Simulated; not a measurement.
# Which axis? Three views of GaCuSe₂

GaCuSe₂ (space group I4̄2d, No. 122); a = 5.609 Å and c = 11.094 Å. Cell and atoms were relaxed with r²SCAN.

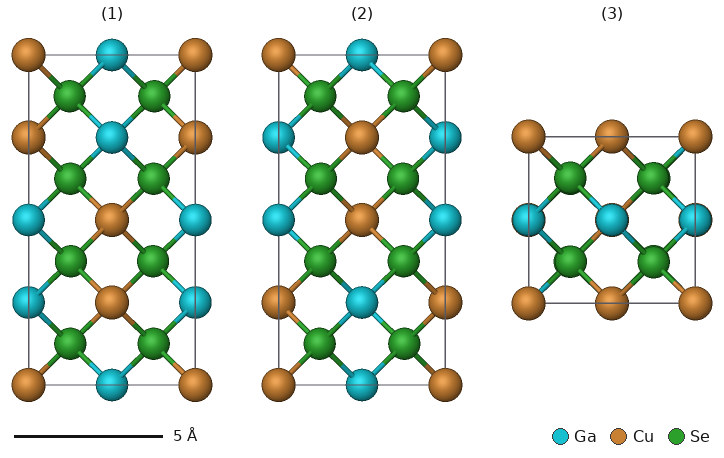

## Read from the plot

1. Which panel looks down c?

## Answers

1. Panel (3). Down c the outline of a tetragonal cell is a square, 5.61 Å on a side. The other two show rectangles of 5.61 by 11.09 Å.

Atoms that lie behind one another merge in such a view: the 31 balls drawn show at 23 places down a, 23 places down b and 13 places down c.

Cost of the run (cell relaxation, r2SCAN, GaCuSe2, 8 atoms, k-mesh 8×8×8, cutoff 500 eV): 2.5 min of wall time on 4 threads of Arm Neoverse V2, shared host.
